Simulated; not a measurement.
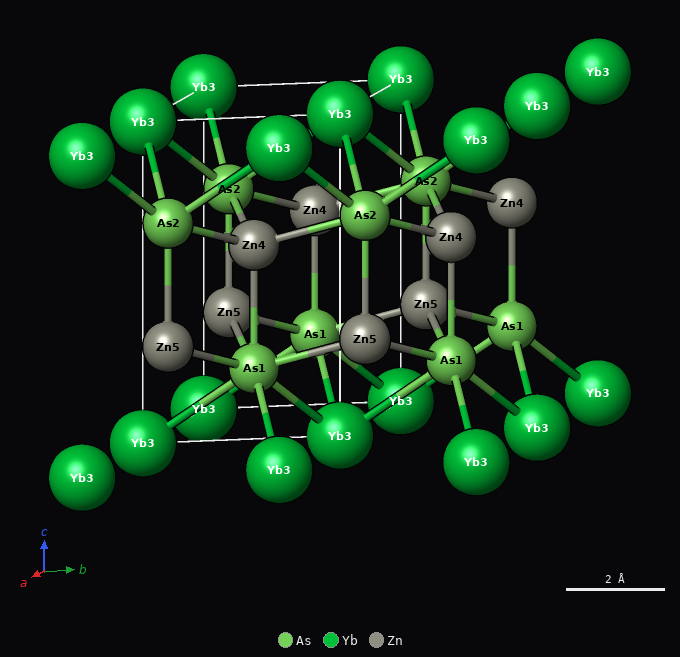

The input geometry (ball-and-stick view of the cell of the calculation, repeated 2 × 2 × 1, seen slightly off an axis; atoms are numbered from 1 in the order of the input). An atom can appear more than once, as a periodic image. Near neighbours in the periodic cell (some may lie outside the picture): As has 3 Yb at 2.92 Å and 4 Zn at 2.50 to 2.57 Å; Yb has 6 As at 2.92 Å; Zn has 4 As at 2.50 to 2.57 Å.

# YbZn$_{2}$As$_{2}$: single-point calculation (part 1 of 2)

The run: single-point calculation of YbZn$_{2}$As$_{2}$ (5 atoms in the cell). Method and program: DFT PBEsol, scalar-relativistic, plane waves, PAW, spin-polarised.

The structure derives from a Materials Project entry. It belongs to a series of runs on one base structure; here: started with a moment on Ce or Yb. Figures and captions count atoms from 1; the log counts them from 0 in places.

## What the program printed
```
Yb: projections on atomic orbitals take those of the free atom [Kr 4d10] 4f14 5s2 5p6 5d0 6s2, of charge +0.00 (hamiltonian.pseudopotentials.projection_atoms); the dataset's partial waves leave at most 1.5e-4 of an orbital's norm unspanned inside its sphere
Engine: dft, x86_64-unknown-linux-gnu
Pseudopotentials: kind: paw
Pseudopotential: As, paw, valence charge 15, recommended cutoff 420 eV (normal), As.paw
Pseudopotential: Yb, paw, valence charge 24, recommended cutoff 420 eV (normal), Yb.paw
Pseudopotential: Zn, paw, valence charge 12, recommended cutoff 420 eV (normal), Zn.paw
Functional definition: PBEsol
  exchange = pbesol_x
  correlation = pbesol_c
Crystal: 5 atoms, lattice volume = 98.928 Å³
Basis set: ecut = 420 eV, 1943 PW (Γ), exchange–correlation on 60×60×90 points (8 copies of the dense FFT grid, shifted against one another)
Bands: 48, of which v1, the nominal top of the filled ones, is band 39 counted from 1 (38 counted from 0)
Symmetry: 12 space group operations
Space group: P-3m1 (ITA 164), of the structure as read, at distance tolerance 4.6e-5 Å
Magnetic group: BNS 164.85 (UNI 1315), of the structure as read, at distance tolerance 4.6e-5 Å
k-points: 24 of 144
Non-local potential: As, projectors of the file, l = 0: 2, l = 1: 2, l = 2: 3, l = 3: 1
Non-local potential: Yb, projectors of the file, l = 0: 3, l = 1: 2, l = 2: 2, l = 3: 3
Non-local potential: Zn, projectors of the file, l = 0: 2, l = 1: 2, l = 2: 3, l = 3: 1
PAW form: soft (Blöchl's): semilocal exchange-correlation on the pseudo side does not see the compensation charge
PAW frozen core: As, regenerated for the run's functional, and the local potential with it (the file was generated under x = pbe(κ = 0.804, μ = 0.2195149727645171), c = pbe(β = 0.06672455060314922))
PAW frozen core: Yb, regenerated for the run's functional, and the local potential with it (the file was generated under x = pbe(κ = 0.804, μ = 0.2195149727645171), c = pbe(β = 0.06672455060314922))
PAW frozen core: Zn, regenerated for the run's functional, and the local potential with it (the file was generated under x = pbe(κ = 0.804, μ = 0.2195149727645171), c = pbe(β = 0.06672455060314922))
PAW one-centre angular grid: As, 590 points (default); XC on 64 Gauss nodes
PAW one-centre angular grid: Yb, 590 points (default); XC on 64 Gauss nodes
PAW one-centre angular grid: Zn, 590 points (default); XC on 64 Gauss nodes
Initial density: superposition of atomic densities (chi_scale 0.1, normalization cell)
Starting moments: Σ|m| = 1 μB on 1 of 5 sites
Initial wavefunctions: pseudopotential atomic-orbital guess
Functional: x = pbesol(κ = 0.804, μ = 0.12345679012345678), c = pbesol(β = 0.046)
SCF iter   1: F=—  HF=-29868.672880 eV  |F-HF|=—  |Δ(HF+E_count)|=         —  Δρ=4.91e-2 (↑3.28e-2 ↓4.91e-2)  dr2=5.24e0  dr2_m=9.91e-1  M=0.012 μB ∫|m|=0.084 μB  β_m=0.30  ethr=3.10e-3  ⟨swp⟩=6.7  Hψ=8729  notcnv=0
preconditioner: auto → Kerker (q_TF=auto, 2.622 Å⁻¹)  [metal: Δε(μ)=0.050 eV  Ē_g=10.097 eV  σ=0.100 eV  W_gap=0.26  n_scr=34 (ndim 8)  ℏωp=27.9 eV  f_vac=0.014  D(μ)=0.24/eV (n_scr^D=0)]
spin=Collinear: Kerker preconditioning applied to the charge; magnetization (m = ρ↑ − ρ↓) channel mixes plain (no charge-response kernel on spin).
SCF iter   2: F=—  HF=-29868.183087 eV  |F-HF|=—  |Δ(HF+E_count)|=   4.90e-1  Δρ=2.93e-2 (↑2.93e-2 ↓1.80e-2)  dr2=2.64e0  dr2_m=7.00e-2  M=0.322 μB ∫|m|=0.365 μB  β_m=0.30  ethr=3.10e-3  ⟨swp⟩=3.0  Hψ=4323  notcnv=0  defer=116
SCF iter   3: F=—  HF=-29868.312737 eV  |F-HF|=—  |Δ(HF+E_count)|=   1.30e-1  Δρ=4.22e-2 (↑1.23e-2 ↓4.22e-2)  dr2=3.10e0  dr2_m=4.28e-1  M=0.001 μB ∫|m|=0.044 μB  β_m=0.30  ethr=3.10e-3  ⟨swp⟩=2.9  Hψ=3632  notcnv=0  defer=115
SCF iter   4: F=—  HF=-29867.701043 eV  |F-HF|=—  |Δ(HF+E_count)|=   6.12e-1  Δρ=2.68e-2 (↑6.89e-3 ↓2.68e-2)  dr2=1.01e0  dr2_m=2.03e-1  M=0.011 μB ∫|m|=0.038 μB  β_m=0.30  ethr=3.10e-3  ⟨swp⟩=2.9  Hψ=3504  notcnv=0  defer=123
SCF iter   5: F=—  HF=-29867.556274 eV  |F-HF|=—  |Δ(HF+E_count)|=   1.45e-1  Δρ=1.32e-2 (↑6.86e-3 ↓1.32e-2)  dr2=1.19e-1  dr2_m=8.42e-2  M=0.025 μB ∫|m|=0.054 μB  β_m=0.30  ethr=1.29e-3  ⟨swp⟩=3.0  Hψ=3747  notcnv=0  defer=111
SCF iter   6: F=—  HF=-29867.568437 eV  |F-HF|=—  |Δ(HF+E_count)|=   1.22e-2  Δρ=1.18e-2 (↑3.51e-3 ↓1.18e-2)  dr2=1.10e-1  dr2_m=5.12e-2  M=0.012 μB ∫|m|=0.036 μB  β_m=0.30  ethr=1.52e-4  ⟨swp⟩=2.1  Hψ=4286  notcnv=0  defer=110
SCF iter   7: F=—  HF=-29867.574399 eV  |F-HF|=—  |Δ(HF+E_count)|=   5.96e-3  Δρ=1.11e-2 (↑1.06e-2 ↓1.11e-2)  dr2=4.45e-1  dr2_m=4.38e-4  M=0.127 μB ∫|m|=0.138 μB  β_m=1.00  ethr=1.40e-4  ⟨swp⟩=2.6  Hψ=4362  notcnv=0  defer=110
SCF iter   8: F=—  HF=-29867.557155 eV  |F-HF|=—  |Δ(HF+E_count)|=   1.72e-2  Δρ=6.00e-3 (↑6.00e-3 ↓1.23e-3)  dr2=2.39e-2  dr2_m=1.08e-2  M=0.054 μB ∫|m|=0.073 μB  β_m=0.30  ethr=1.40e-4  ⟨swp⟩=1.6  Hψ=2782  notcnv=0  defer=106
SCF iter   9: F=—  HF=-29867.555396 eV  |F-HF|=—  |Δ(HF+E_count)|=   1.76e-3  Δρ=4.29e-3 (↑4.29e-3 ↓8.68e-4)  dr2=1.80e-2  dr2_m=5.15e-3  M=0.056 μB ∫|m|=0.072 μB  β_m=0.30  ethr=3.07e-5  ⟨swp⟩=2.6  Hψ=3943  notcnv=0  defer=106
SCF iter  10: F=—  HF=-29867.557045 eV  |F-HF|=—  |Δ(HF+E_count)|=   1.65e-3  Δρ=6.06e-3 (↑1.11e-3 ↓6.06e-3)  dr2=2.46e-2  dr2_m=1.10e-2  M=0.020 μB ∫|m|=0.036 μB  β_m=0.30  ethr=2.30e-5  ⟨swp⟩=2.0  Hψ=3943  notcnv=0  defer=106
SCF iter  11: F=—  HF=-29867.557444 eV  |F-HF|=—  |Δ(HF+E_count)|=   4.00e-4  Δρ=3.52e-3 (↑1.41e-3 ↓3.52e-3)  dr2=4.02e-3  dr2_m=5.35e-3  M=0.022 μB ∫|m|=0.035 μB  β_m=0.30  ethr=2.30e-5  ⟨swp⟩=1.6  Hψ=2796  notcnv=0  defer=106
SCF iter  12: F=—  HF=-29867.559233 eV  |F-HF|=—  |Δ(HF+E_count)|=   1.79e-3  Δρ=3.98e-3 (↑4.29e-4 ↓3.98e-3)  dr2=1.32e-2  dr2_m=4.24e-3  M=0.014 μB ∫|m|=0.025 μB  β_m=0.30  ethr=5.15e-6  ⟨swp⟩=2.0  Hψ=2804  notcnv=0  defer=106
SCF iter  13: F=—  HF=-29867.558567 eV  |F-HF|=—  |Δ(HF+E_count)|=   6.66e-4  Δρ=2.58e-3 (↑6.18e-4 ↓2.58e-3)  dr2=4.15e-3  dr2_m=2.29e-3  M=0.013 μB ∫|m|=0.023 μB  β_m=0.30  ethr=5.15e-6  ⟨swp⟩=1.2  Hψ=2205  notcnv=0  defer=106
Mixer restart at iter 13: flushing history
spin-set hold released at iteration 13 (site moments contracting): the magnetisation degrees of freedom join the quasi-Newton model from the next iteration; the mixer history was flushed
SCF iter  14: F=—  HF=-29867.559448 eV  |F-HF|=—  |Δ(HF+E_count)|=   8.81e-4  Δρ=2.57e-3 (↑2.57e-3 ↓8.20e-4)  dr2=1.04e-2  dr2_m=7.04e-4  M=0.019 μB ∫|m|=0.027 μB  β_m=0.27  ethr=5.15e-6  ⟨swp⟩=2.1  Hψ=3946  notcnv=0  defer=106
SCF iter  15: F=—  HF=-29867.559065 eV  |F-HF|=—  |Δ(HF+E_count)|=   3.83e-4  Δρ=2.61e-3 (↑2.00e-4 ↓2.61e-3)  dr2=7.61e-3  dr2_m=1.40e-3  M=0.009 μB ∫|m|=0.017 μB  β_m=0.07  ethr=5.15e-6  ⟨swp⟩=2.4  Hψ=3976  notcnv=0  defer=106
SCF iter  16: F=—  HF=-29867.558459 eV  |F-HF|=—  |Δ(HF+E_count)|=   6.07e-4  Δρ=1.45e-3 (↑5.35e-4 ↓1.45e-3)  dr2=9.41e-4  dr2_m=8.85e-4  M=0.010 μB ∫|m|=0.017 μB  β_m=0.08  ethr=5.15e-6  ⟨swp⟩=2.0  Hψ=2898  notcnv=0  defer=106
SCF iter  17: F=—  HF=-29867.558446 eV  |F-HF|=—  |Δ(HF+E_count)|=   1.30e-5  Δρ=9.06e-4 (↑5.02e-4 ↓9.06e-4)  dr2=2.24e-4  dr2_m=4.47e-4  M=0.008 μB ∫|m|=0.014 μB  β_m=0.60  ethr=1.21e-6  ⟨swp⟩=1.2  Hψ=2239  notcnv=0  defer=106
SCF iter  18: F=—  HF=-29867.558545 eV  |F-HF|=—  |Δ(HF+E_count)|=   9.97e-5  Δρ=3.81e-4 (↑3.81e-4 ↓1.23e-4)  dr2=2.46e-4  dr2_m=1.56e-5  M=0.002 μB ∫|m|=0.004 μB  β_m=0.54  ethr=2.87e-7  ⟨swp⟩=2.4  Hψ=3771  notcnv=0  defer=106
SCF iter  19: F=—  HF=-29867.558525 eV  |F-HF|=—  |Δ(HF+E_count)|=   2.01e-5  Δρ=8.08e-5 (↑3.90e-5 ↓8.08e-5)  dr2=6.66e-6  dr2_m=2.44e-6  M=-0.000 μB ∫|m|=0.001 μB  β_m=0.64  ethr=2.87e-7  ⟨swp⟩=1.4  Hψ=2273  notcnv=0  defer=106
SCF iter  20: F=—  HF=-29867.558537 eV  |F-HF|=—  |Δ(HF+E_count)|=   1.21e-5  Δρ=3.33e-5 (↑1.81e-5 ↓3.33e-5)  dr2=1.85e-6  dr2_m=6.93e-8  M=0.000 μB ∫|m|=0.000 μB  β_m=0.66  ethr=8.54e-9  ⟨swp⟩=2.4  Hψ=4083  notcnv=0  defer=106
SCF iter  21: F=—  HF=-29867.558538 eV  |F-HF|=—  |Δ(HF+E_count)|=   2.40e-7  Δρ=2.41e-5 (↑1.25e-5 ↓2.41e-5)  dr2=4.39e-7  dr2_m=2.40e-7  M=0.000 μB ∫|m|=0.000 μB  β_m=0.58  ethr=2.37e-9  ⟨swp⟩=2.2  Hψ=4065  notcnv=0  defer=106
iter 22 did not close the SCF: its close was put off for a magnetic moment that had not settled (scf_convergence_deferred on its scf_iter line)
SCF iter  22: F=-29867.558538 eV  HF=-29867.558538 eV  |F-HF|=4.73e-8  |Δ(HF+E_count)|=   2.91e-8  Δρ=5.26e-6 (↑2.76e-6 ↓5.26e-6)  dr2=5.44e-8  dr2_m=1.24e-8  M=0.000 μB ∫|m|=0.000 μB  β_m=0.61  ethr=1.28e-10  ⟨swp⟩=11.2  Hψ=13366  notcnv=0
iter 23 did not close the SCF: its close was put off for a magnetic moment that had not settled (scf_convergence_deferred on its scf_iter line)
SCF iter  23: F=-29867.558538 eV  HF=-29867.558538 eV  |F-HF|=2.93e-8  |Δ(HF+E_count)|=   9.11e-9  Δρ=2.10e-6 (↑1.65e-6 ↓2.10e-6)  dr2=3.17e-8  dr2_m=2.57e-10  M=0.000 μB ∫|m|=0.000 μB  β_m=0.72  ethr=6.97e-11  ⟨swp⟩=2.2  Hψ=8451  notcnv=0
iter 24 did not close the SCF: its close was put off for a magnetic moment that had not settled (scf_convergence_deferred on its scf_iter line)
SCF iter  24: F=-29867.558538 eV  HF=-29867.558538 eV  |F-HF|=1.99e-9  |Δ(HF+E_count)|=   1.29e-9  Δρ=1.05e-6 (↑6.41e-7 ↓1.05e-6)  dr2=2.95e-9  dr2_m=4.00e-10  M=-0.000 μB ∫|m|=0.000 μB  β_m=0.77  ethr=4.06e-11  ⟨swp⟩=3.0  Hψ=8183  notcnv=0
SCF iter  25: F=-29867.558538 eV  HF=-29867.558538 eV  |F-HF|=1.55e-8  |Δ(HF+E_count)|=   1.01e-9  Δρ=1.80e-6 (↑1.80e-6 ↓1.40e-6)  dr2=1.20e-8  dr2_m=4.43e-11  M=-0.000 μB ∫|m|=0.000 μB  ethr=3.78e-12  ⟨swp⟩=2.0  Hψ=8380  notcnv=0
WARN: the starting moments were not kept: the SCF closed with an absolute magnetisation of 1.2e-5 μB, where they sum to 1 μB in size (1 site). That is at most 0.1 of that sum. Measured as dr2_m measures the in/out step, that magnetisation stands 1.1e-10 eV from none, at or under the dr2_threshold of 1.0e-7 eV: it is no larger than a step whose dr2_m would equal this threshold. The system may hold no moment; this SCF shows only that its start led to no more than that. To try another start: raise the starting moments (crystal.atoms[].spin, magnetization.per_species, magnetization.initial_magnetization, or on a non-collinear deck that types none of these the spinor_matrix: blocks that start its atoms; where the total moment is fixed, keep their sum and leave initial_magnetization as it is; typed ones take the place of any that the run laid by itself, positive ones on a crystal's lanthanoids without a Hubbard term where scf.initial_density.shell_occupations: [] is typed) or, if the notice of its spin-set hold's release reads "site moments contracting" or "site moments show no strong build", lengthen the hold (scf.mixing.spin_hold: { on: { confirm: 4 } }). Each may lead to a state that holds a moment. A second SCF, from the converged charge density, with the starting moments and any scf.initial_density.shell_occupations laid on it anew, would have followed, and was not run: the deck does not ask for one (magnetization.retry_lost_moments is false, the default). To let it run, set magnetization.retry_lost_moments: true and run the deck again, where that key's refused combinations let it; where memory then withholds it, that run's warning says so.
SCF 1 converged in 25 iterations: F = -29867.558538 eV  dr2 = 1.20e-8
  greatest PAW one-centre occupation: 0.999 electrons in one spin orbital (limit 2), on the As atom at site 1 (counted from 0), in its partial waves of l = 2
```

Cost: the PBEsol single point behind this (5 atoms in its input) took 2.6 s on 8 threads of Intel Xeon 6975P-C (Granite Rapids), with a peak memory of 0.75 GiB. The command was `dft run input.yaml --threads 8 --pin off --max-ram 14336MiB --backend cpu --events-out ev --progress --plain --runs-dir out`. The host was shared, so the time is rough. The program was a development build.
